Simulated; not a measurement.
**How Te2Mo absorbs and reflects light**

Aim: the dielectric function of Te2Mo, and the optical constants that follow from it.

Calculated with an electronic-structure code; DFT, PBE, plane-wave PAW, default files, scalar-relativistic, independent-particle optical response without local fields.

The experiments to compare with:

“Surface transport and band gap structure of exfoliated 2H-MoTe2 crystals” (2014, arxiv:1407.1219) reports for MoTe2, 2H (alpha), by optical transmission spectroscopy (exfoliated flakes 32 nm to 20 um thick, from chemical vapour transport crystal, 300 K): band gap (indirect optical gap from extrapolated square root of absorption …) 0.88 ± 0.05 eV [Extrapolated absorption onset; value is gap plus or minus an unresolved phonon energy …].

“Optical Constants of Several Multilayer Transition Metal Dichalcogenides Measured by Spectroscopic Ellipsometry in the 300–1700 nm Range: High Index, Anisotropy, and Hyperbolicity” (2022, pmc:9306003) reports for MoTe2, 2H, by spectroscopic ellipsometry (exfoliated thick multilayer flakes on Si): refractive index (in-plane n at 1550 nm) about 4.84.

Most raw output is cut from this account.

## (1) The structure

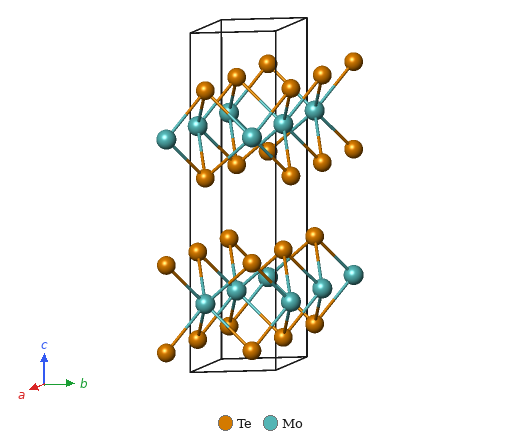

The cell as given, slightly off an axis (tellurium orange, molybdenum teal). 3×2×1 cells are drawn.

Structure file:

```cif
data_structure
_symmetry_space_group_name_H-M 'P 1'
_symmetry_Int_Tables_number 1
_cell_length_a 3.5182
_cell_length_b 3.5182
_cell_length_c 13.9736
_cell_angle_alpha 90.000
_cell_angle_beta 90.000
_cell_angle_gamma 120.000
_cell_volume 149.79
loop_
_atom_site_label
_atom_site_type_symbol
_atom_site_fract_x
_atom_site_fract_y
_atom_site_fract_z
_atom_site_occupancy
Te1 Te 0.66667 0.33333 0.37900 1
Te2 Te 0.33333 0.66667 0.87900 1
Te3 Te 0.66667 0.33333 0.12100 1
Te4 Te 0.33333 0.66667 0.62100 1
Mo5 Mo 0.66667 0.33333 0.75000 1
Mo6 Mo 0.33333 0.66667 0.25000 1
```

## (2) Ground state and bands

First the ground state: is it a metal or has it a gap?

This step: DFT, PBE, plane-wave PAW, default files, scalar-relativistic, ground state.

Input file input.yaml:

```yaml
crystal:
  lattice:
    - [3.5182, 0.0, 0.0]
    - [-1.7591, 3.0468505756, 0.0]
    - [0.0, 0.0, 13.9736]
  atoms:
    - { symbol: Te, position: [0.6666666667, 0.3333333333, 0.379] }
    - { symbol: Te, position: [0.3333333333, 0.6666666667, 0.879] }
    - { symbol: Te, position: [0.6666666667, 0.3333333333, 0.121] }
    - { symbol: Te, position: [0.3333333333, 0.6666666667, 0.621] }
    - { symbol: Mo, position: [0.6666666667, 0.3333333333, 0.75] }
    - { symbol: Mo, position: [0.3333333333, 0.6666666667, 0.25] }
kpoints:
  mp_grid: { grid: [7, 7, 2] }
  band_path:
    path:
      - [[0.0, 0.0, 0.0], [0.5, 0.0, 0.0], [0.33333333, 0.33333333, 0.0], [0.0, 0.0, 0.0], [0.0, 0.0, 0.5], [0.5, 0.0, 0.5], [0.33333333, 0.33333333, 0.5], [0.0, 0.0, 0.5]]
      - [[0.5, 0.0, 0.5], [0.5, 0.0, 0.0]]
      - [[0.33333333, 0.33333333, 0.0], [0.33333333, 0.33333333, 0.5]]
    npoints: 7
scf:
  occupations: { method: fermi_dirac, width: 0.05 }
  n_extra_bands: 10
hamiltonian:
  xc: pbe
  pseudopotentials: { kind: paw }
output:
  forces: true
  stress: true
  populations: true
  write_bands: true
  write_density: true
  write_potential: true
  elf: true
  volumetric_format: npy
```

Command:

```sh
> dft run input.yaml --threads 4 --pin off --max-ram 8192MiB --backend cpu --events-out ev --progress --plain --runs-dir out
```

It took 6.8 s on 4 threads of Arm Neoverse V1, shared host; peak memory 0.66 GiB; 24 s of CPU time.

Numbers from this step:

* free energy: -37833.3936 eV
* Fermi energy: 12.85 eV
* gap by band count: 0.8406 eV
* electrons: 92
* symmetry operations: 24
* pressure: 2.935 GPa
* volume: 149.8 Å³
* gap on the path: 0.7124 eV
* least direct gap on the path: 1.041 eV

There is a gap, 0.71 eV on the path, so no carriers' term is needed. The cell is left with a pressure of 2.9 GPa and forces up to 0.17 eV/Å, as it stands unrelaxed at this level.

The electronic bands at the labelled points (eV, zero at the Fermi level; v1 is the highest filled band, c1 the lowest empty one):

| point | v4 | v3 | v2 | v1 | c1 | c2 | c3 | c4 |
| --- | --- | --- | --- | --- | --- | --- | --- | --- |
| Γ | -1.39 | -1.39 | -0.69 | -0.37 | 2.53 | 2.53 | 2.66 | 2.66 |
| M | -1.38 | -1.33 | -0.97 | -0.69 | 0.89 | 0.95 | 1.08 | 1.42 |
| K | -2.21 | -2.21 | -0.68 | -0.44 | 0.60 | 0.60 | 0.79 | 1.80 |
| Γ | -1.39 | -1.39 | -0.69 | -0.37 | 2.53 | 2.53 | 2.66 | 2.66 |
| A | -1.40 | -1.40 | -0.45 | -0.45 | 2.57 | 2.57 | 2.57 | 2.57 |
| L | -1.34 | -1.34 | -0.83 | -0.83 | 0.92 | 0.92 | 1.27 | 1.27 |
| H | -2.37 | -2.37 | -0.58 | -0.58 | 0.61 | 0.61 | 1.25 | 1.25 |
| A | -1.40 | -1.40 | -0.45 | -0.45 | 2.57 | 2.57 | 2.57 | 2.57 |
| jump to L | -1.34 | -1.34 | -0.83 | -0.83 | 0.92 | 0.92 | 1.27 | 1.27 |
| M | -1.38 | -1.33 | -0.97 | -0.69 | 0.89 | 0.95 | 1.08 | 1.42 |
| jump to K | -2.21 | -2.21 | -0.68 | -0.44 | 0.60 | 0.60 | 0.79 | 1.80 |
| H | -2.37 | -2.37 | -0.58 | -0.58 | 0.61 | 0.61 | 1.25 | 1.25 |

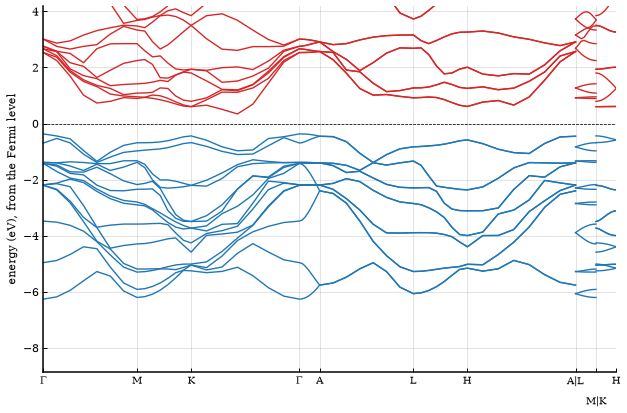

Electronic bands along the path; lines of filled and empty bands in two colours.

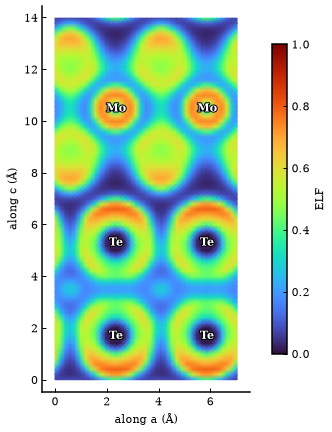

ELF in the ac plane at fractional y = 0.333, with atoms of Te and Mo within 0.2 Å of it. It is the smooth field of the valence electrons, not physical close to the nuclei.

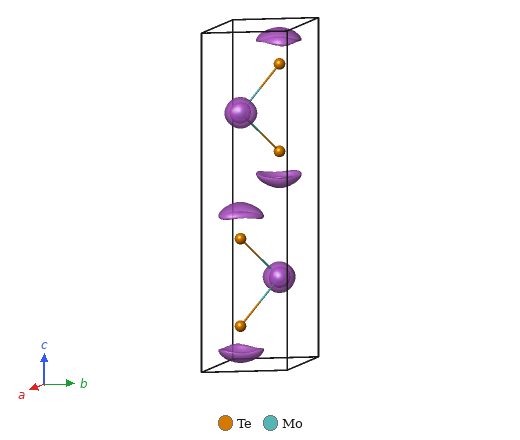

Surface of ELF = 0.71.

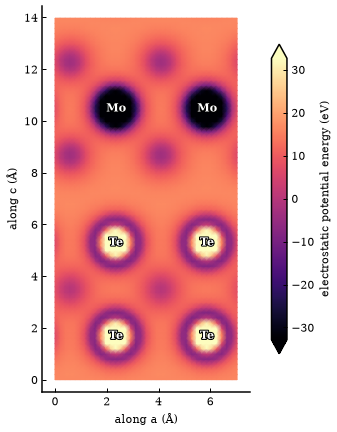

Electrostatic potential energy in the ac plane at fractional y = 0.333, with atoms of Te and Mo within 0.2 Å of it. With pseudopotentials it is smooth inside the atoms' cores, unlike the true potential.

## (3) Spectrum

The spectrum is a sum over vertical transitions between filled and empty bands at the fixed density, so many empty bands are needed.

This step: DFT, PBE, plane-wave PAW, default files, scalar-relativistic, independent-particle optical response without local fields.

input.yaml, the sections that differ from step 2:

```yaml
kpoints:
  mp_grid: { grid: [7, 7, 2] }
scf:
  occupations: { method: fixed }
output:
  optics:
    e_range: [0, 20]
    de: 0.05
    sigma: 0.1
    nscf_kmesh: { grid: [9, 9, 2] }
    bands: { spectra_wanted_up_to: 20 }
# crystal, hamiltonian: as in step 2
```

Wall time 3.3 min (4 threads); peak memory 2 GiB; 13 min of CPU time.

This step gave:

```
electronic dielectric constant ε∞, mean over x, y and z (by symmetry where fewer were run)                                                          : 18.73
absorption onset, first axis (α over 10⁴ cm⁻¹, or the direct gap if that lies higher)                                                               : 1.041 eV
main peak of Im epsilon, first axis                                                                                                                 : 2.563 eV
photocurrent from vertical transitions in a film 500 nm thick on a perfect mirror (two passes), AM1.5G, no front reflection, all carriers collected : 45.81 mA/cm²
least direct gap on the mesh                                                                                                                        : 1.041 eV
bands summed                                                                                                                                        : 125
spectra valid up to                                                                                                                                 : 28.20 eV
program's estimate of the k-sum error in Im epsilon                                                                                                 : 0.07 %
electrons in the f-sum                                                                                                                              : 66.54
```

The Im ε has structure finer than the step of the table below, so its rows give means over 1 eV, whole bins alone (the curve runs from 0 to 19.1 eV). Peaks (eV: height): E ∥ x or y 1.8: 24.3, 2.5: 25.6, 3.3: 22.6, 8.5: 7.27; E ∥ z 2.0: 12.4, 4.0: 28.3, 4.7: 18.8, 6.3: 12.0.

The Im ε by photon energy; means over each step:

| photon energy (eV) | E ∥ x or y | E ∥ z |
| --- | --- | --- |
| 1 | 4.48 | 0.374 |
| 2 | 19.8 | 8.47 |
| 3 | 21.8 | 10.4 |
| 4 | 17.1 | 19.8 |
| 5 | 11.1 | 11.8 |
| 6 | 3.86 | 9.37 |
| 7 | 3.03 | 8.79 |
| 8 | 6.13 | 6.46 |
| 9 | 5.67 | 6.12 |
| 10 | 3.21 | 2.73 |
| 11 | 2.31 | 1.95 |
| 12 | 1.94 | 2.18 |
| 13 | 1.46 | 1.38 |
| 14 | 1.06 | 0.785 |
| 15 | 0.821 | 0.621 |
| 16 | 0.564 | 0.484 |
| 17 | 0.437 | 0.433 |
| 18 | 0.356 | 0.322 |

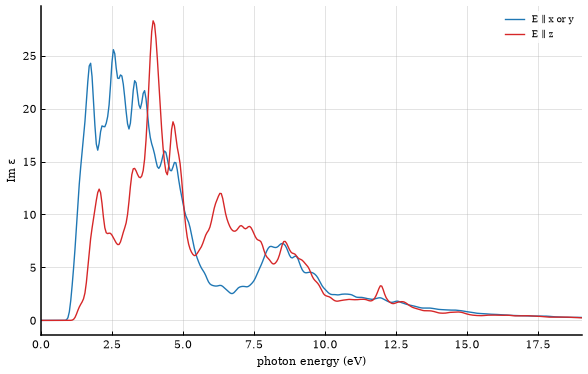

Im ε against photon energy.

Re ε against photon energy:

| photon energy (eV) | E ∥ x or y | E ∥ z |
| --- | --- | --- |
| 0 | 21.0 | 14.2 |
| 2 | 16.8 | 17.2 |
| 4 | -2.22 | 5.70 |
| 6 | -3.41 | 3.17 |
| 8 | 1.49 | -2.81 |
| 10 | -2.92 | -3.74 |
| 12 | -1.51 | -1.99 |
| 14 | -1.01 | -1.27 |
| 16 | -0.546 | -0.521 |
| 18 | -0.170 | -0.182 |

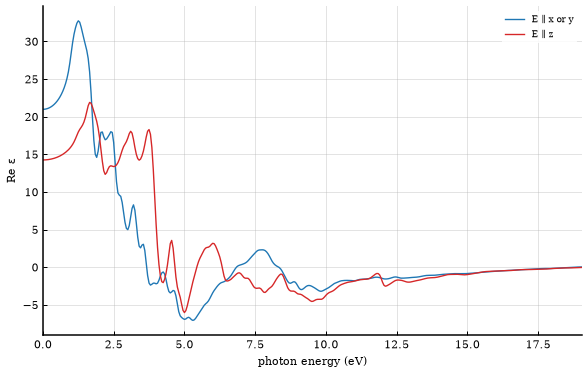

Re ε, plotted against photon energy.

The reflectivity at normal incidence has structure finer than the step of the table below, so its rows give means over 1 eV, whole bins alone (the curve runs from 0 to 19.1 eV). Peaks (eV: height): E ∥ x or y 1.7: 52.8, 3.8: 55.4, 5.4: 63.3, 9.9: 53.5, 15.3: 47.3; E ∥ z 4.1: 56.8, 5.0: 57.9, 7.8: 49.4, 9.9: 65.0, 12.2: 55.4, 14.0: 60.2, 15.2: 59.0.

Reflectivity at normal incidence against photon energy; means over each step:

| photon energy (eV) | E ∥ x or y (%) | E ∥ z (%) |
| --- | --- | --- |
| 1 | 46.9 | 36.5 |
| 2 | 49.5 | 40.8 |
| 3 | 51.2 | 40.8 |
| 4 | 52.7 | 50.9 |
| 5 | 59.0 | 49.6 |
| 6 | 53.5 | 37.8 |
| 7 | 24.8 | 44.1 |
| 8 | 30.5 | 44.7 |
| 9 | 44.5 | 50.4 |
| 10 | 50.1 | 61.7 |
| 11 | 43.5 | 48.3 |
| 12 | 42.0 | 44.8 |
| 13 | 45.5 | 55.1 |
| 14 | 43.9 | 56.8 |
| 15 | 45.0 | 54.9 |
| 16 | 44.4 | 47.0 |
| 17 | 39.0 | 41.3 |
| 18 | 33.8 | 38.8 |

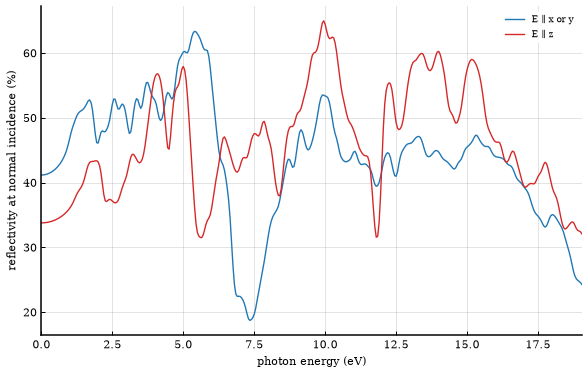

Reflectivity at normal incidence against photon energy.

Table of loss function −Im 1/ε at q → 0 by energy loss; read off at these points:

| energy loss (eV) | E ∥ x or y | E ∥ z |
| --- | --- | --- |
| 0 | 0 | 0 |
| 2 | 0.0297 | 0.0272 |
| 4 | 0.0624 | 0.0343 |
| 6 | 0.147 | 0.0961 |
| 8 | 0.140 | 0.139 |
| 10 | 0.171 | 0.121 |
| 12 | 0.314 | 0.224 |
| 14 | 0.494 | 0.335 |
| 16 | 0.915 | 0.958 |
| 18 | 2.29 | 2.41 |

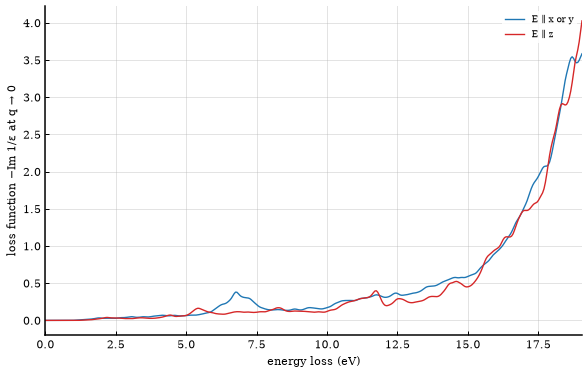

Loss function −Im 1/ε at q → 0, plotted against energy loss.

The refractive index n and extinction k by photon energy:

| photon energy (eV) | n, E ∥ x or y | k, E ∥ x or y | n, E ∥ z | k, E ∥ z |
| --- | --- | --- | --- | --- |
| 0.0 | 4.58 | 0 | 3.77 | 0 |
| 2.5 | 4.80 | 2.54 | 3.81 | 1.06 |
| 5.0 | 1.75 | 3.16 | 1.90 | 3.10 |
| 7.5 | 1.75 | 1.07 | 1.71 | 2.39 |
| 10.0 | 0.782 | 1.88 | 0.588 | 2.02 |
| 12.5 | 0.677 | 1.33 | 0.577 | 1.44 |
| 15.0 | 0.408 | 1.01 | 0.292 | 1.04 |
| 17.5 | 0.353 | 0.579 | 0.313 | 0.630 |

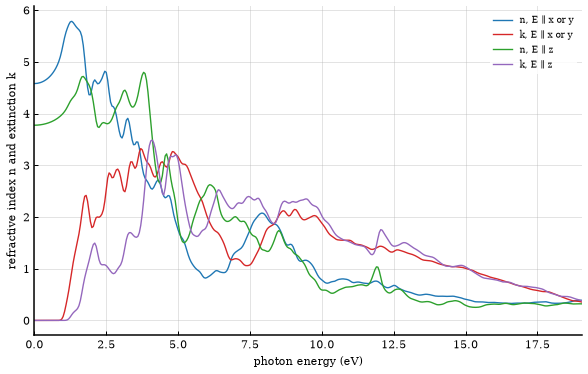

Refractive index n and extinction k against photon energy.

At chosen wavelengths:

| wavelength (nm) | n xy | k xy | R (%) xy | 1/α xy | n z | k z | R (%) z | 1/α z |
| --- | --- | --- | --- | --- | --- | --- | --- | --- |
| 1550 | 4.94 | 0.000 | 44.0 | over 1 mm | 3.91 | 0.000 | 35.1 | over 1 mm |
| 800 | 5.62 | 1.670 | 51.8 | 38 nm | 4.56 | 0.284 | 41.1 | 224 nm |
| 532 | 4.66 | 2.041 | 48.5 | 21 nm | 3.80 | 1.083 | 37.2 | 39 nm |
| 450 | 4.13 | 2.773 | 51.4 | 13 nm | 3.97 | 0.905 | 37.8 | 40 nm |
| 405 | 3.54 | 2.604 | 48.3 | 12 nm | 4.38 | 1.173 | 42.2 | 27 nm |
| 365 | 3.50 | 3.066 | 52.8 | 9.5 nm | 4.13 | 1.674 | 43.2 | 17 nm |
| 193 | 0.95 | 1.666 | 42.3 | 9.2 nm | 2.22 | 2.520 | 46.9 | 6.1 nm |

Rows near the edge hang on the gap, which this functional as a rule makes too small, and phonon-assisted absorption is left out.

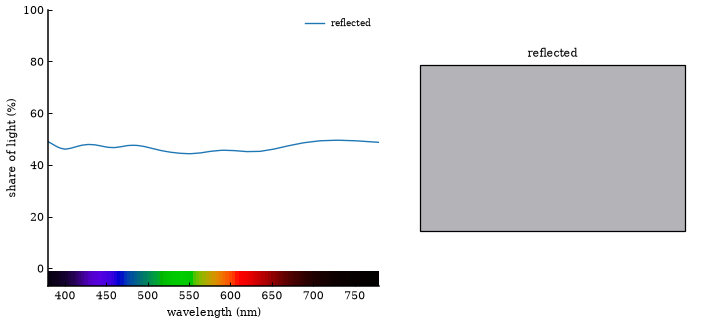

Light reflected across the visible range, with the colour that it makes of daylight (sRGB).

In reflection the computed colour is light grey: x = 0.310, y = 0.323, luminous reflectivity 45 %.

The f-sum over the summed bands holds 66.5 of the cell's 92 electrons outside the frozen cores, 56 of which lie in bands more than 12 eV below the Fermi level, whose transitions come at higher energies. Up to 19 eV the strength has a mean oscillator energy of 4.1 eV, well above the main peak, so higher transitions carry much of it.

## (4) Outcome

- gap on the path: 0.712 eV
- least direct gap on the path: 1.04 eV
- electronic dielectric constant ε∞, mean over x, y and z (by symmetry where fewer were run) (independent particles): 18.7
- absorption onset, first axis (α over 10⁴ cm⁻¹, or the direct gap if that lies higher): 1.04 eV
- main peak of Im epsilon, first axis: 2.56 eV
- photocurrent from vertical transitions in a film 500 nm thick on a perfect mirror (two passes), AM1.5G, no front reflection, all carriers collected: 45.8 mA/cm²

At this level (PBE, independent particles) Te2Mo has a mean ε∞ = 18.7 and n = 4.94 at 1550 nm (E ∥ x); absorption sets in near 1.0 eV, and Im ε peaks at 2.6 eV (E ∥ x). The gap is indirect (0.71 eV), so absorption without phonons can begin only at the direct gap of 1.04 eV. Absorption passes 10⁴ cm⁻¹ from the direct gap on, 1.04 eV, in the infrared, so it absorbs across the visible. Distinct maxima of Im ε, read by a parabola through the highest points, lie at 1.73 eV (24), 2.56 eV (26), 3.32 eV (23) and 3.64 eV (22) for E ∥ x or y. The static values by axis are 20.97 (xy), 14.25 (z). The f-sum over the summed bands holds 66.5 of the cell's 92 electrons outside the frozen cores, 56 of which lie in bands more than 12 eV below the Fermi level, whose transitions come at higher energies. Up to 19 eV the strength has a mean oscillator energy of 4.1 eV, well above the main peak, so higher transitions carry much of it. In reflection the computed colour is light grey: x = 0.310, y = 0.323, luminous reflectivity 45 %. Excitons and phonon-assisted transitions are missing, and so are local fields; PBE gaps are as a rule too small, which pulls the onset down and ε∞ up. In the base run ε includes the program's bounded estimate of what the bands above those summed add. Spin-orbit coupling is left out although heavy atoms are present. Besides steps told in other documents, this task had 1 step that ran out of time; those not told in a step above aren't shown.

Comparison with the measured values:

| quantity | measured | PBE | PBE, no local fields |
| --- | --- | --- | --- |
| band gap (least gap) (eV) | 0.88 | 0.71 (-0.17 eV) | - |
| refractive index (at 1550 nm) | 4.84 | - | 4.94 (+2.0 %) |

Measured values from arxiv:1407.1219 (2014) and pmc:9306003 (2022).

Verdict: The band gap is off by -0.17 eV. An optical gap can lie under the band gap by the exciton's binding. Spin-orbit coupling, left out here, can change the gap with such heavy elements. Zero-point and thermal motion shift the measured gap. The refractive index is off by +2.0 %: good agreement. No cell relaxation is part of this session.

[Logs are printed without paths, hosts, clocks, repeated set-up lines and the standing remarks that a program may print on its own settings, such as how far it seeks lower states.]

[Hosts, paths, dates, database ids (printed as entryN), source tags and the programs' standing remarks are cut or masked in the printed files.]
